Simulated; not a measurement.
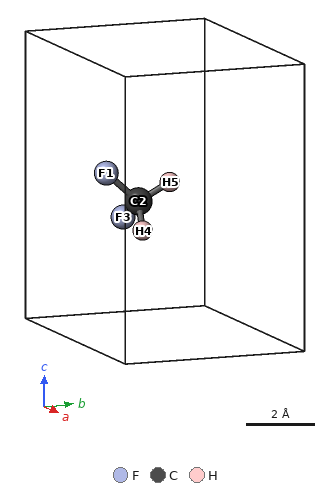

The structure (ball-and-stick view of the cell of the calculation, with the vacuum cut short, seen slightly off an axis; atoms are numbered from 1 in the order of the input). An atom can appear more than once, as a periodic image. Near neighbours in the periodic cell (some may lie outside the picture): F has 1 C at 1.37 to 1.38 Å; C has 2 F at 1.37 to 1.38 Å and 2 H at 1.10 Å; H has 1 C at 1.10 Å.

## Run report: CH2F2, single-point calculation

The run: single-point calculation of CH2F2 (molecule in a box, 5 atoms in the cell). Method and program: DFT PBE+D3(BJ), scalar-relativistic, plane waves, PAW, no spin polarisation.

The structure derives from an entry of the Crystallography Open Database. It belongs to a series of runs on one base structure; here: the molecular layer at its places in the relaxed adsorbed structure. Figures and captions count atoms from 1; the log counts them from 0 in places.

What the program printed
```
Engine: dft, x86_64-unknown-linux-gnu
Pseudopotentials: kind: paw
Pseudopotential: F, paw, valence charge 7, recommended cutoff 420 eV (normal), F.paw
Pseudopotential: C, paw, valence charge 4, recommended cutoff 420 eV (normal), C.paw
Pseudopotential: H, paw, valence charge 1, recommended cutoff 420 eV (normal), H.paw
Functional definition: PBE
  parameter kappa = 0.804
  parameter beta = 0.06672455060314922
  exchange = pbe_x(kappa = kappa, mu = beta*pi^2/3)
  correlation = pbe_c(beta = beta)
Crystal: 5 atoms, lattice volume = 1197.615 Å³
Basis set: ecut = 420 eV, 23515 PW (Γ), exchange–correlation on 108×80×360 points (8 copies of the dense FFT grid, shifted against one another)
Bands: 15, of which v1, the nominal top of the filled ones, is band 10 counted from 1 (9 counted from 0)
Symmetry: 1 space group operations
Space group: P1 (ITA 1), of the structure as read, at distance tolerance 1.1e-4 Å
k-points: 7 of 12 (time reversal used)
Non-local potential: F, projectors of the file, l = 0: 2, l = 1: 2, l = 2: 1
Non-local potential: C, projectors of the file, l = 0: 2, l = 1: 2, l = 2: 1
Non-local potential: H, projectors of the file, l = 0: 2, l = 1: 1
PAW form: soft (Blöchl's): semilocal exchange-correlation on the pseudo side does not see the compensation charge
PAW one-centre angular grid: F, 110 points (default); XC on 64 Gauss nodes
PAW one-centre angular grid: C, 110 points (default); XC on 64 Gauss nodes
PAW one-centre angular grid: H, 110 points (default); XC on 64 Gauss nodes
Initial density: superposition of atomic densities (neutral atoms: chi_scale 0, normalization atom), corrected by the library's trained network
Initial wavefunctions: pseudopotential atomic-orbital guess
Functional: x = pbe(κ = 0.804, μ = 0.2195149727645171), c = pbe(β = 0.06672455060314922)
SCF iter   1: F=—  HF=-1898.809890 eV  |F-HF|=—  |Δ(HF+E_count)|=         —  Δρ=1.60e-3  dr2=4.01e-2  ethr=1.77e-3  p=-0.032 e·Å  D=-4.77e-3 V/Å  ΔV_dip=0.12 eV  dr2_dipole=3.06e-5  V_vac-E_F(+/−)=4.92/4.79 eV  ⟨swp⟩=8.0  Hψ=774  notcnv=0
efield: sawtooth ramp at fractional position 0.1312 (placed from the atoms, in the widest stretch of the axis that holds none; the zero of the levels goes with the place), width 0.0400; the density the first Hamiltonian is built on has a dipole p = -0.032 e·Å; the dipole correction subtracts the counter field D = -4.77e-3 V/Å, which shifts the + side's vacuum level by +0.12 eV against the − side's; the planar-averaged density in the ramp window peaks in size at 2.5e-7 e/Å³
preconditioner: auto → Resta (q_TF=auto, 1.379 Å⁻¹)  ε∞=1.1  [insulator: Δε(μ)=7.368 eV  Ē_g=12.310 eV  σ=0.100 eV  W_gap=1.00  n_scr=54 (ndim 8)  ℏωp=4.3 eV  f_vac=0.905  D(μ)=0.00/eV (n_scr^D=0)  ε∞_Penn≈1.1  vacuum switching on, ρ_ref=1.1e-2 e/Å³]
SCF iter   2: F=—  HF=-1898.801401 eV  |F-HF|=—  |Δ(HF+E_count)|=   8.49e-3  Δρ=1.12e-3  dr2=8.03e-3  ethr=2.01e-4  p=-0.041 e·Å  D=-6.24e-3 V/Å  ΔV_dip=0.16 eV  dr2_dipole=3.43e-6  V_vac-E_F(+/−)=4.77/4.61 eV  ⟨swp⟩=2.0  Hψ=240  notcnv=0  defer=6
SCF iter   3: F=—  HF=-1898.800571 eV  |F-HF|=—  |Δ(HF+E_count)|=   8.30e-4  Δρ=2.60e-4  dr2=1.01e-3  ethr=4.01e-5  p=-0.044 e·Å  D=-6.61e-3 V/Å  ΔV_dip=0.17 eV  dr2_dipole=1.07e-6  V_vac-E_F(+/−)=4.76/4.58 eV  ⟨swp⟩=2.0  Hψ=154  notcnv=0  defer=6
SCF iter   4: F=—  HF=-1898.801542 eV  |F-HF|=—  |Δ(HF+E_count)|=   9.71e-4  Δρ=8.44e-5  dr2=1.13e-4  ethr=5.03e-6  p=-0.046 e·Å  D=-6.97e-3 V/Å  ΔV_dip=0.18 eV  dr2_dipole=1.88e-7  V_vac-E_F(+/−)=4.71/4.53 eV  ⟨swp⟩=2.0  Hψ=168  notcnv=0  defer=6
SCF iter   5: F=—  HF=-1898.801795 eV  |F-HF|=—  |Δ(HF+E_count)|=   2.52e-4  Δρ=2.30e-5  dr2=4.31e-6  ethr=5.67e-7  p=-0.047 e·Å  D=-7.13e-3 V/Å  ΔV_dip=0.19 eV  dr2_dipole=4.56e-11  V_vac-E_F(+/−)=4.69/4.50 eV  ⟨swp⟩=2.0  Hψ=154  notcnv=0  defer=6
SCF iter   6: F=—  HF=-1898.802013 eV  |F-HF|=—  |Δ(HF+E_count)|=   2.18e-4  Δρ=1.13e-5  dr2=9.71e-7  ethr=2.15e-8  p=-0.047 e·Å  D=-7.14e-3 V/Å  ΔV_dip=0.19 eV  dr2_dipole=2.82e-9  V_vac-E_F(+/−)=4.68/4.49 eV  ⟨swp⟩=2.0  Hψ=161  notcnv=0  defer=7
SCF iter   7: F=-1898.802014 eV  HF=-1898.802014 eV  |F-HF|=6.42e-8  |Δ(HF+E_count)|=   7.58e-7  Δρ=3.11e-6  dr2=6.02e-8  ethr=5.00e-10  p=-0.047 e·Å  D=-7.15e-3 V/Å  ΔV_dip=0.19 eV  dr2_dipole=5.76e-14  V_vac-E_F(+/−)=4.68/4.49 eV  ⟨swp⟩=15.7  Hψ=847  notcnv=0
SCF 1 converged in 7 iterations: F = -1898.802014 eV  dr2 = 6.02e-8
  greatest PAW one-centre occupation: 0.932 electrons in one spin orbital (limit 2), on the F atom at site 0 (counted from 0), in its partial waves of l = 0
```

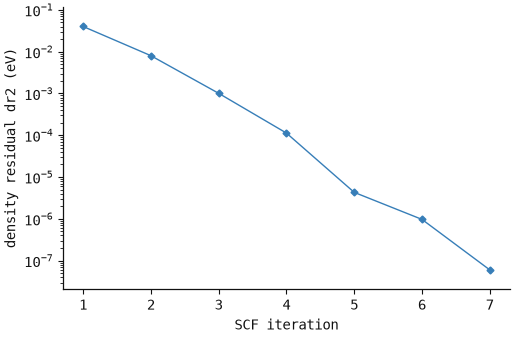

Convergence of the self-consistent field: density residual dr2 against the SCF iteration. The residual falls at every step.

```
SCF converged after 7 iterations
Free energy (F): -1898.802014 eV
Harris-Foulkes:  -1898.802014 eV  (|F-HF|=6.42e-8)
Internal energy: -1898.802014 eV  (E = F + TS)
E sigma→0 (E₀):  -1898.802014 eV
Fermi energy:    -4.314334 eV
Dipole field:    D = -0.007147 V/Å  (p = -0.047305 e·Å, saw-weighted, corrected)
Work function:   Φ+ = 4.6793 eV   Φ− = 4.4930 eV
Levels:          The Fermi level and band energies are counted from a zero that moves with the ramp; work functions are not
--- Per-component energies (eV) ---
  E_band       = -309.074164
  E_kinetic    = 527.501495
  E_local      = -5773.317799  (includes V_loc(G=0)·N_el)
  E_nonlocal   = 176.661104
  E_hartree    = 2591.920947
  E_xc         = -223.293658
  E_vxc        = -284.146003  (∫ρ·V_xc dr)
  E_paw        = -500.935283  (= ΣΔE_a)
  E_vpaw       = -139.616285  (= ΣTr[D̂ρ^β])
  E_aug_tail   = 0.001346  (compensation charges beyond the density's cutoff)
  E_efield     = 0.000169  (sawtooth field / dipole correction)
  E_vefield    = -0.002444  (∫n·V_field dr)
  E_ewald      = 1302.703679
  E_disp       = -0.044013  (pairwise vdW)
  E_smearing   = -0.000000  (= −TS)
  E_closure    = -0.000000  (closes the sum)
  Σ components = -1898.802014   (vs F -1898.802014, Δ=0.00e0)
--- Forces (eV/Å), atoms counted from 1 ---
  atom   1  F      0.03874833    -0.05190991     0.06395270
  atom   2  C     -0.30200683     0.01831938    -0.23823694
  atom   3  F      0.21369184     0.01414349     0.11216193
  atom   4  H      0.01360658     0.03190795     0.05092728
  atom   5  H      0.03570868    -0.01267392     0.01128123
  max |Σ_I F_I| component: 2.51e-4 eV/Å
--- Band table (eV; the first three rows and the last of 7) ---
  k-point 0: bands = ["-31.2027", "-29.7675", "-17.3342", "-13.1988", "-13.1457", "-13.0795", "-9.7756", "-9.7264", "-9.3245", "-8.0051", "-0.6589", "0.0104", "0.3071", "0.6828", "0.8406"]
  k-point 1: bands = ["-31.2026", "-29.7675", "-17.3374", "-13.1955", "-13.1506", "-13.0800", "-9.7715", "-9.7200", "-9.3241", "-7.9884", "-0.4466", "0.2685", "0.5931", "0.9146", "1.0471"]
  k-point 2: bands = ["-31.2024", "-29.7676", "-17.3405", "-13.1906", "-13.1573", "-13.0804", "-9.7694", "-9.7117", "-9.3237", "-7.9714", "0.0640", "0.3765", "0.8451", "1.2399", "1.3647"]
  k-point 6: bands = ["-31.2026", "-29.7675", "-17.3374", "-13.1956", "-13.1506", "-13.0798", "-9.7714", "-9.7198", "-9.3240", "-7.9882", "-0.2650", "0.3394", "0.4615", "0.8468", "1.1328"]
```

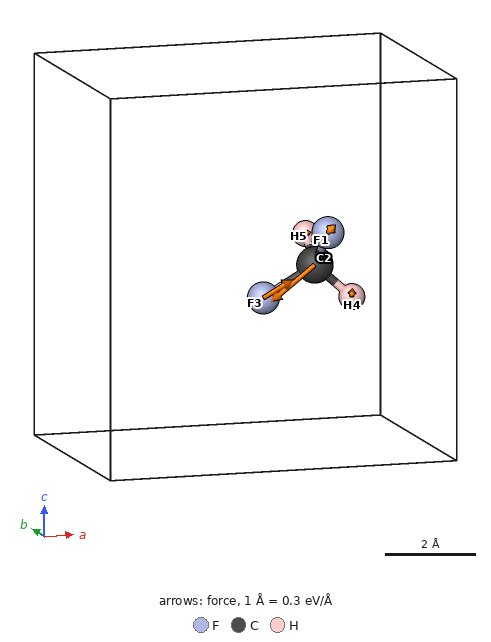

Forces on the atoms as orange arrows (ball-and-stick view of the cell of the calculation, with the vacuum cut short, seen slightly off an axis; atoms are numbered from 1 in the order of the input). The largest act on C2 (0.39 eV/Å); F3 (0.24 eV/Å). The geometry is not a stationary point of this energy.

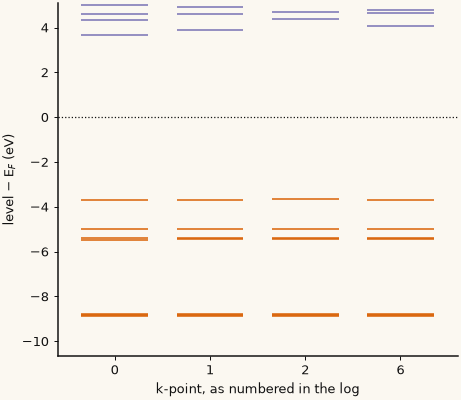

Kohn–Sham levels near the Fermi level (dotted) at the few k-points that the log prints; levels within 0.02 eV of each other stand side by side. Among these points the highest filled and lowest empty levels are 7.31 eV apart, which is the gap on the mesh.

This output came from the following input.

The input
```yaml
crystal:
  lattice:
    - [8.0601468051, 0.0, 0.0]
    - [0.0, 5.6993844632, 0.0]
    - [0.0, 0.0, 26.0703101038]
  atoms:
    - { symbol: F, position: [0.6480775199, 0.0899077999, 0.682741446] }
    - { symbol: C, position: [0.6495322963, 0.2684338362, 0.6476929332] }
    - { symbol: F, position: [0.5001750094, 0.2655712764, 0.6217114547] }
    - { symbol: H, position: [0.749142368, 0.2357224487, 0.6197188987] }
    - { symbol: H, position: [0.6597512328, 0.4368710794, 0.6680124488] }
basis:
  ecutwfc: 420
kpoints:
  mp_grid: { grid: [3, 4, 1] }
hamiltonian:
  xc: pbe
  dispersion: d3bj
scf:
  occupations: { method: gaussian, width: 0.1 }
output:
  forces: true
  eigenvalues: true
  write_density: true
  volumetric_format: npy
efield:
  axis: 3
  dipole_correction: true
  ramp_width: 0.04
```

Launched with:
```bash
dft run input.yaml --threads 4 --pin off --max-ram 10240MiB --backend cpu --events-out ev --progress --plain --runs-dir out
```

Summary

| quantity | value |
| --- | --- |
| outcome | converged |
| electrons treated | 20 |
| free energy | −1898.8020 eV |
| Fermi energy | −4.314 eV |
| gap on the k-point mesh | 7.31 eV |
| largest force (length of the vector) | 0.385 eV/Å |
| hardware | 4 threads of AMD EPYC (Zen 5), 32 GiB of memory available, shared host |
| wall time | 1.9 s (CPU time 7 s) |
| peak memory | 1.2 GiB |
